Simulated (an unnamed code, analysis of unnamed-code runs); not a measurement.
# monolayer RhCl3 with a C adatom (hollow): binding, spin and levels

Question: how strongly does the C adatom (hollow) bind to monolayer RhCl3, in which spin state, and does it put states into the gap? Model: a cell of 32 host atoms with 1 C put in, with vacuum above and below.

Program: the unnamed code. Level of theory: plane-wave PAW DFT, PBE; supercells relaxed in a periodic cell with vacuum, the primitive cell and the final single points with the Coulomb interaction cut along the normal. Results are calculated unless marked as measured.

### 1. Set-up

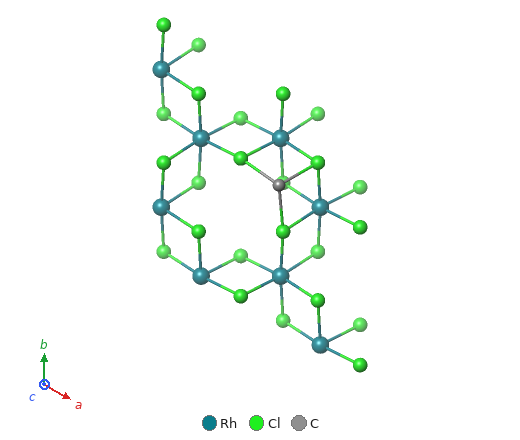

The cell as given, from above (rhodium blue, chlorine green, carbon grey).

The cell holds 33 atoms: 8 Rh, 24 Cl and 1 C. Its edges and angles: a = 12.149 Å, b = 12.149 Å, c = 37.000 Å, α = 90.0°, β = 90.0°, γ = 120.0°. It derives from RhCl3 (RhCl3 monolayer (from C2/m)), repeated 2×2×1. Vacuum lies along c. Nearest the centre at fractional (0.333, 0.333, 0.565): C33 at 0.00 Å, Cl19 at 2.27 Å, Cl4 at 2.33 Å, Cl5 at 2.33 Å, Rh9 at 3.18 Å, Rh18 at 3.18 Å, Cl6 at 3.73 Å, Cl13 at 4.18 Å.

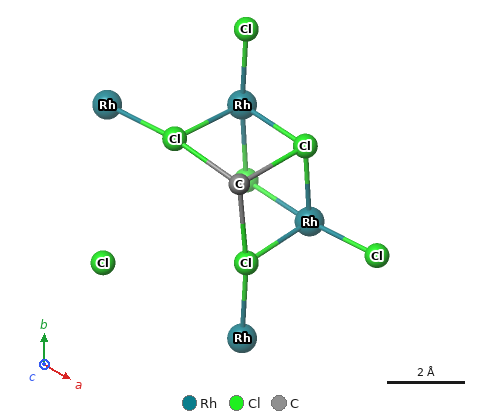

The atoms within 5 Å of the centre. Bonds to atoms that aren't drawn are left out.

As a file:

```xyz
33
Lattice="12.1487 -0.0035 0.0000 -6.0723 10.5222 0.0000 0.0000 0.0000 37.0000" Properties=species:S:1:pos:R:3
Rh    4.0909    0.0707   18.5000
Rh   -1.9825    3.5792   18.5000
Cl   -3.0576    5.2239   19.8086
Cl   -0.0209    3.6881   19.8094
Cl    3.2053    1.8244   19.8094
Cl    2.1299    3.6871   17.1914
Cl    4.9774    1.8238   17.1906
Cl   -0.9068    5.2229   17.1906
Rh    1.0548    5.3318   18.5000
Rh   -5.0187    8.8403   18.5000
Cl   -6.0938   10.4851   19.8086
Cl   -3.0571    8.9492   19.8094
Cl    0.1692    7.0855   19.8094
Cl   -0.9063    8.9482   17.1914
Cl    1.9413    7.0849   17.1906
Cl   -3.9430   10.4840   17.1906
Rh   10.1653    0.0690   18.5000
Rh    4.0919    3.5774   18.5000
Cl    3.0167    5.2222   19.8086
Cl    6.0534    3.6864   19.8094
Cl    9.2797    1.8226   19.8094
Cl    8.2042    3.6853   17.1914
Cl   11.0518    1.8220   17.1906
Cl    5.1675    5.2212   17.1906
Rh    7.1291    5.3301   18.5000
Rh    1.0557    8.8385   18.5000
Cl   -0.0195   10.4833   19.8086
Cl    3.0172    8.9475   19.8094
Cl    6.2435    7.0837   19.8094
Cl    5.1681    8.9464   17.1914
Cl    8.0156    7.0831   17.1906
Cl    2.1314   10.4823   17.1906
C     2.0254    3.5062   20.9171
```

The cell's shortest repeat is 12.1 Å.

### 2. The perfect sheet

One layer is cut from the bulk crystal and relaxed, atoms and in-plane cell, with the Coulomb interaction cut along the normal so that the layer doesn't feel its images.

cell/input.yaml reads:

```yaml
crystal:
  lattice:
    - [5.947531, 0.0, 0.0]
    - [-2.971296, 5.152138, 0.0]
    - [0.0, 0.0, 26.49423]
  atoms:
    - { symbol: Rh, position: [0.6799902, 0.0139902, 0.5] }
    - { symbol: Rh, position: [0.0139902, 0.6799902, 0.5] }
    - { symbol: Cl, position: [0.0, 1.0, 0.5470712] }
    - { symbol: Cl, position: [0.349, 0.699, 0.5470712] }
    - { symbol: Cl, position: [0.699, 0.349, 0.5470712] }
    - { symbol: Cl, position: [0.6939803, 0.6939803, 0.4529288] }
    - { symbol: Cl, position: [0.9949803, 0.3449803, 0.4529288] }
    - { symbol: Cl, position: [0.3449803, 0.9949803, 0.4529288] }
  periodic: [true, true, false]
basis:
  ecutwfc: 420
  xc_grid: 2
hamiltonian:
  xc: pbe
kpoints:
  mp_grid: { grid: [7, 7, 1] }
scf:
  occupations: { method: fermi_dirac, width: 0.02 }
  max_iter: 60
relax:
  f_tol: 0.005
  max_steps: 60
  cell: {}
output:
  forces: true
checkpoint:
  write: "../cell.run"
  compress: false
  write_wavefunctions: false
  write_every: 100000
```

On the command line:

```sh
$ dft run input.yaml --threads 4 --pin off --max-ram 15073MiB --backend cpu --events-out ev --progress --plain --runs-dir out
```

Numbers of over 12 decimals in the logs are rounded to 6 here.

The log of the run:

```text
[... repeated set-up lines and file paths are left out, and long positions are rounded to six places ...]
Warning: crystal.periodic: the lattice vector that does not repeat stood 0.000° off the slab's normal, 26.494 Å along it as the deck builds it. [...]
crystal.periodic: the lattice vector that does not repeat stood 0.000° off the slab's normal, 26.494 Å along it as the deck builds it. [...]
Engine: dft, aarch64-unknown-linux-gnu
Pseudopotentials: kind: paw
Pseudopotential: Rh, paw, valence charge 17, recommended cutoff 420 eV (normal), Rh.paw
Pseudopotential: Cl, paw, valence charge 7, recommended cutoff 420 eV (normal), Cl.paw
Functional definition: PBE
  parameter kappa = 0.804
  parameter beta = 0.066725
  exchange = pbe_x(kappa = kappa, mu = beta*pi^2/3)
  correlation = pbe_c(beta = beta)
Crystal: 8 atoms, lattice volume = 882.150 Å³
Basis set: ecut = 420 eV, 17177 PW (Γ), exchange–correlation on 80×80×400 points (8 copies of the dense FFT grid, shifted against one another)
Bands: 46, of which v1, the nominal top of the filled ones, is band 38 counted from 1 (37 counted from 0)
Symmetry: 4 space group operations
Space group: C2/m (ITA 12), of the structure as read, at distance tolerance 9.6e-5 Å
k-points: 16 of 49
Non-local potential: Rh, projectors of the file, l = 0: 3, l = 1: 2, l = 2: 2, l = 3: 1
Non-local potential: Cl, projectors of the file, l = 0: 2, l = 1: 2, l = 2: 2
PAW form: soft (Blöchl's): semilocal exchange-correlation on the pseudo side does not see the compensation charge
PAW one-centre angular grid: Rh, 590 points (default); XC on 64 Gauss nodes
PAW one-centre angular grid: Cl, 110 points (default); XC on 64 Gauss nodes
Initial density: superposition of atomic densities (neutral atoms: chi_scale 0, normalization atom), corrected by the library's trained network
Initial wavefunctions: pseudopotential atomic-orbital guess
Functional: x = pbe(κ = 0.804, μ = 0.219515), c = pbe(β = 0.066725)
SCF iter   1: F=—  HF=-19287.637667 eV  |F-HF|=—  |Δ(HF+E_count)|=         —  Δρ=1.24e-3  dr2=2.31e-2  ethr=1.77e-3  ⟨swp⟩=21.6  Hψ=5456  notcnv=0
preconditioner: auto → Resta (q_TF=auto, 1.813 Å⁻¹)  ε∞=2.0  [insulator: Δε(μ)=1.853 eV  Ē_g=9.880 eV  σ=0.020 eV  W_gap=1.00  n_scr=94 (ndim 8)  ℏωp=9.7 eV  f_vac=0.786  D(μ)=0.00/eV (n_scr^D=0)  ε∞_Penn≈2.0  vacuum switching on, ρ_ref=7.1e-3 e/Å³]
SCF iter   2: F=—  HF=-19287.638135 eV  |F-HF|=—  |Δ(HF+E_count)|=   4.68e-4  Δρ=1.25e-3  dr2=1.68e-2  ethr=3.03e-5  ⟨swp⟩=4.8  Hψ=1988  notcnv=0  defer=64
SCF iter   3: F=—  HF=-19287.635878 eV  |F-HF|=—  |Δ(HF+E_count)|=   2.26e-3  Δρ=3.84e-4  dr2=1.63e-3  ethr=2.22e-5  ⟨swp⟩=2.5  Hψ=1216  notcnv=0  defer=64
[...]
relax step   5: F+E_penalty+E_count = -19287.90168754 eV  Δ(F+E_penalty+E_count) = -1.352e-3 eV  max|allowed force component| = 3.468e-3 eV/Å  Δτ_max = 0.0000 Å  P = +0.004 N/m  Ω = 919.862 Å³  fix = [c, alpha, beta]  reactions: c +0.000 N/m; alpha +0.000, beta +0.000 N/m/rad  stress off target by 6.48e-3 N/m on what of the cell is left free  SCF on the basis re-selected at this cell (its energy is not comparable with the rows above)  (7 SCF iters)
basis re-selected at this cell: Δ(F+E_penalty+E_count) = -1.352e-3 eV, ΔP = +0.001 N/m vs the last step (what re-selecting the basis moved, of the pressure what is left beyond the Pulay correction that the steps carried, after the strain that the cell walked [...]
SCF converged after 7 iterations
Free energy (F): -19287.901688 eV
Harris-Foulkes:  -19287.901688 eV  (|F-HF|=2.25e-9)
Internal energy: -19287.901688 eV  (E = F + TS)
E sigma→0 (E₀):  -19287.901688 eV
Fermi energy:    -5.757811 eV
--- Per-component energies (eV) ---
  E_band       = -1672.987767
  E_kinetic    = 2107.429892
  E_local      = -104442.848523  (includes V_loc(G=0)·N_el)
  E_nonlocal   = 881.837624
  E_hartree    = 50793.506109
  E_xc         = -1081.397658
  E_vxc        = -1282.434435  (∫ρ·V_xc dr)
  E_paw        = -11129.872849  (= ΣΔE_a)
  E_vpaw       = -523.987037  (= ΣTr[D̂ρ^β])
  E_aug_tail   = 0.002277  (compensation charges beyond the density's cutoff)
  E_ewald      = 43583.441441
  E_smearing   = -0.000000  (= −TS)
  E_closure    = 0.000000  (closes the sum)
  Σ components = -19287.901688   (vs F -19287.901688, Δ=0.00e0)
--- Forces (eV/Å), atoms counted from 1 ---
  atom   1  Rh     0.00179915    -0.00103932     0.00000000
  atom   2  Rh    -0.00179915     0.00103932     0.00000000
  atom   3  Cl     0.00091033     0.00157586     0.00346757
  atom   4  Cl     0.00038585    -0.00151518     0.00035620
  atom   5  Cl    -0.00150531    -0.00042271     0.00035620
  atom   6  Cl    -0.00091033    -0.00157586    -0.00346757
  atom   7  Cl     0.00150531     0.00042271    -0.00035620
  atom   8  Cl    -0.00038585     0.00151518    -0.00035620
  max |Σ_I F_I| component: 4.34e-19 eV/Å
--- 2D stress c σ (N/m, compression-positive) ---
        0.002753       0.002152       0.000000
        0.002152       0.005236       0.000000
        0.000000       0.000000       0.000000
  P = ½ c Tr σ = 0.0040 N/m
--- Relaxed structure (4 steps of the walk, 4 accepted, 1 SCFs on fresh bases) ---
  F+E_penalty+E_count = -19287.90168754 eV   max|allowed force component| = 3.468e-3 eV/Å   (the final SCF, on the basis selected at the relaxed cell)
  cell:  # Å, volume = 919.8623 Å³
    - [6.074338, -0.00174976, 0]
    - [-3.036163, 5.261112, 0]
    - [0, 0, 28.788461]
  atoms:
    - { symbol: Rh, position: [0.680309, 0.013671, 0.460154] }
    - { symbol: Rh, position: [0.013671, 0.680309, 0.460154] }
    - { symbol: Cl, position: [-0.007067, 0.992933, 0.505609] }
    - { symbol: Cl, position: [0.347001, 0.701128, 0.505639] }
    - { symbol: Cl, position: [0.701128, 0.347001, 0.505639] }
    - { symbol: Cl, position: [0.701047, 0.701047, 0.414698] }
    - { symbol: Cl, position: [0.992853, 0.346979, 0.414669] }
    - { symbol: Cl, position: [0.346979, 0.992853, 0.414669] }
```

Wall time 55 s (4 threads of Arm Neoverse V1, shared host); peak memory 1.7 GiB.

The in-plane vectors went from 5.948 and 5.948 Å, as in the bulk, to 6.074 and 6.074 Å; the layer is 2.62 Å thick between its outer atoms.

### 3. Does the sheet stay flat and symmetric?

The defect-free supercell is relaxed from atoms displaced by 0.08 Å at random. A buckling or a charge-density wave of the sheet itself would otherwise be counted to the defect.

pristine.relax/input.yaml reads:

```yaml
crystal:
  lattice:
    - [12.1486765577, -0.0034995114, 0.0]
    - [-6.0723254787, 10.5222249373, 0.0]
    - [0.0, 0.0, 15.0]
  atoms:
    - { symbol: Rh, position: [0.3401546662, 0.0068354963, 0.5] }
    - { symbol: Rh, position: [0.0068354963, 0.3401546662, 0.5] }
    - { symbol: Cl, position: [-0.0035335045, 0.4964664955, 0.5872400813] }
    - { symbol: Cl, position: [0.1735006824, 0.3505638717, 0.5872961934] }
[... 22 atom lines left out ...]
    - { symbol: Cl, position: [0.4964664955, 0.9964664955, 0.5872400813] }
    - { symbol: Cl, position: [0.6735006824, 0.8505638717, 0.5872961934] }
    - { symbol: Cl, position: [0.8505638717, 0.6735006824, 0.5872961934] }
    - { symbol: Cl, position: [0.850523667, 0.850523667, 0.4127599187] }
    - { symbol: Cl, position: [0.9964262908, 0.6734894801, 0.4127038066] }
    - { symbol: Cl, position: [0.6734894801, 0.9964262908, 0.4127038066] }
basis:
  ecutwfc: 420
  xc_grid: 2
hamiltonian:
  xc: pbe
kpoints:
  mp_grid: { grid: [1, 1, 1] }
scf:
  occupations: { method: fermi_dirac, width: 0.01 }
  max_iter: 60
output:
  forces: true
relax:
  f_tol: 0.015
  max_steps: 100
  random_displacement: { amplitude: 0.08, seed: 692 }
```

The log of the run:

```text
[...]
Crystal: 32 atoms, lattice volume = 1917.148 Å³
Basis set: ecut = 420 eV, 37557 PW (Γ), exchange–correlation on 180×180×216 points (8 copies of the dense FFT grid, shifted against one another)
Bands: 184, of which v1, the nominal top of the filled ones, is band 152 counted from 1 (151 counted from 0)
Symmetry: 1 space group operations
k-points: 1
[...]
SCF iter   1: F=—  HF=-77150.706091 eV  |F-HF|=—  |Δ(HF+E_count)|=         —  Δρ=2.15e-3  dr2=1.14e-1  ethr=1.77e-3  ⟨swp⟩=7.0  Hψ=761  notcnv=0
[...]
SCF iter   8: F=-77150.724902 eV  HF=-77150.724901 eV  |F-HF|=1.01e-6  |Δ(HF+E_count)|=   4.96e-7  Δρ=1.37e-5  dr2=4.20e-6  ethr=1.85e-9  ⟨swp⟩=3.0  Hψ=690  notcnv=0
SCF 1 converged in 8 iterations: F = -77150.724902 eV  dr2 = 4.20e-6
[...]
- { symbol: Cl, position: [-0.003888, 0.496249, 0.586858] }
    - { symbol: Cl, position: [0.173063, 0.350263, 0.586967] }
    - { symbol: Cl, position: [0.349946, 0.173090, 0.586901] }
    - { symbol: Cl, position: [0.349954, 0.350142, 0.412418] }
    - { symbol: Cl, position: [0.496071, 0.173238, 0.412305] }
    - { symbol: Cl, position: [0.173132, 0.496322, 0.412358] }
    - { symbol: Rh, position: [0.339760, 0.506579, 0.499683] }
    - { symbol: Rh, position: [0.006418, 0.839785, 0.499630] }
    - { symbol: Cl, position: [-0.003803, 0.996182, 0.586948] }
    - { symbol: Cl, position: [0.173119, 0.850014, 0.586840] }
[...]
- { symbol: Rh, position: [0.839847, 0.006549, 0.499674] }
    - { symbol: Rh, position: [0.506344, 0.339831, 0.499658] }
[...]
- { symbol: Rh, position: [0.839702, 0.506464, 0.499595] }
    - { symbol: Rh, position: [0.506523, 0.839936, 0.499640] }
[...]
- { symbol: Cl, position: [0.850032, 0.673105, 0.586917] }
    - { symbol: Cl, position: [0.850047, 0.850127, 0.412395] }
    - { symbol: Cl, position: [0.996058, 0.673132, 0.412292] }
    - { symbol: Cl, position: [0.673231, 0.996299, 0.412371] }
[key lines of the parts left out:]
SCF converged after 8 iterations
Free energy (F): -77151.609315 eV
Fermi energy:    -1.372655 eV
```

Elapsed: 34 s, on 4 threads; peak memory 1.6 GiB.

At the zone centre alone the symmetric supercell lies within 1 meV an atom of the primitive cell's dense mesh.

It returns to the energy of the symmetric cell, so the symmetric sheet is kept as the host.

### 4. Band edges against the vacuum level

With the interaction cut along the normal, the potential far from the sheet is the zero of energy, so band edges and defect states of different cells share one scale, as long as a cell has no dipole along the normal.

host/input.yaml reads:

```yaml
crystal:
  lattice:
    - [6.0743382789, -0.0017497557, 0.0]
    - [-3.0361627394, 5.2611124687, 0.0]
    - [0.0, 0.0, 37.0]
  atoms:
    - { symbol: Rh, position: [0.6803093324, 0.0136709926, 0.5] }
    - { symbol: Rh, position: [0.0136709926, 0.6803093324, 0.5] }
    - { symbol: Cl, position: [-0.0070670089, 0.9929329911, 0.5353676005] }
    - { symbol: Cl, position: [0.3470013647, 0.7011277434, 0.5353903487] }
    - { symbol: Cl, position: [0.7011277434, 0.3470013647, 0.5353903487] }
    - { symbol: Cl, position: [0.7010473339, 0.7010473339, 0.4646323995] }
    - { symbol: Cl, position: [0.9928525816, 0.3469789603, 0.4646096513] }
    - { symbol: Cl, position: [0.3469789603, 0.9928525816, 0.4646096513] }
  periodic: [true, true, false]
basis:
  ecutwfc: 420
  xc_grid: 2
hamiltonian:
  xc: pbe
kpoints:
  mp_grid: { grid: [2, 2, 1] }
  band_path: { path: [VBM, CBM], npoints: 1 }
scf:
  occupations: { method: fixed }
  max_iter: 60
output:
  forces: true
  eigenvalues: true
  write_potential: true
  volumetric_format: npy
```

The log of the run:

```text
[...]
Crystal: 8 atoms, lattice volume = 1182.241 Å³
Basis set: ecut = 420 eV, 23085 PW (Γ), exchange–correlation on 90×90×500 points (8 copies of the dense FFT grid, shifted against one another)
Bands: 46, of which v1, the nominal top of the filled ones, is band 38 counted from 1 (37 counted from 0)
Symmetry: 4 space group operations
[...]
k-points: 3 of 4
[...]
SCF iter   1: F=—  HF=-19287.905290 eV  |F-HF|=—  |Δ(HF+E_count)|=         —  Δρ=1.20e-3  dr2=2.70e-2  ethr=1.77e-3  ⟨swp⟩=6.3  Hψ=663  notcnv=0  defer=16
[...]
SCF iter   7: F=-19287.902194 eV  HF=-19287.902194 eV  |F-HF|=6.88e-8  |Δ(HF+E_count)|=   3.58e-7  Δρ=1.64e-6  dr2=3.04e-8  ethr=1.32e-10  ⟨swp⟩=106.0  Hψ=2337  notcnv=0
the search or the solves at the SCF's close seem to have found levels that the self-consistency loop had missed (the run counts 1). By its estimate they hold under 1e-12 electrons; where the run keeps them, the occupations were computed again with them
SCF 1 converged in 7 iterations: F = -19287.902194 eV  dr2 = 3.04e-8
[...]
NSCF: frozen V_eff on 13 k-points
[...]
WARN: The input density's exchange-correlation potential varies sharply where the density is thin. Do not read a vacuum level from v_tot or v_xc, or from such a field of the output density. [...]
SCF converged after 7 iterations
Free energy (F): -19287.902194 eV
[...]
Internal energy: -19287.902194 eV  (E = F + TS)
E sigma→0 (E₀):  -19287.902194 eV
Fermi energy:    -6.566923 eV
[...]
--- Forces (eV/Å), atoms counted from 1 ---
  atom   1  Rh     0.00185649    -0.00107244    -0.00000000
  atom   2  Rh    -0.00185649     0.00107244     0.00000000
  atom   3  Cl     0.00407001     0.00704556     0.00754861
  atom   4  Cl     0.00356363    -0.00700166     0.00446808
  atom   5  Cl    -0.00784562    -0.00041088     0.00446808
  atom   6  Cl    -0.00407001    -0.00704556    -0.00754861
  atom   7  Cl     0.00784562     0.00041088    -0.00446808
  atom   8  Cl    -0.00356363     0.00700166    -0.00446808
  max |Σ_I F_I| component: 1.73e-18 eV/Å
--- Band table (eV) ---
[...]
[... further k-points left out ...]
  ° read free of the cell's end (the report's vacuum.weakly_bound_levels)
```

It took 27 s on 4 threads; peak memory 1.5 GiB; 1.7 min of CPU time.

The column dr2 measures how far the density is from self-consistency, as an energy; F and HF (Harris–Foulkes) agree once it is small.

The band edges were searched for over the zone, on the density of this mesh. The valence top lies 6.57 eV and the conduction bottom 4.92 eV below the vacuum level: a gap of 1.65 eV.

(Continued in part 2 of 3.)

[Logs are printed without paths, hosts, clocks, repeated set-up lines and the standing remarks that a program may print on its own settings, such as how far it seeks lower states.]

[Hosts, paths, dates, database ids (printed as entryN), source tags and the programs' standing remarks are cut or masked in the printed files.]

[Maps of the electrostatic potential energy from the unnamed code leave out the sawtooth potential of an applied field or a dipole correction, so their vacuum need not be flat.]
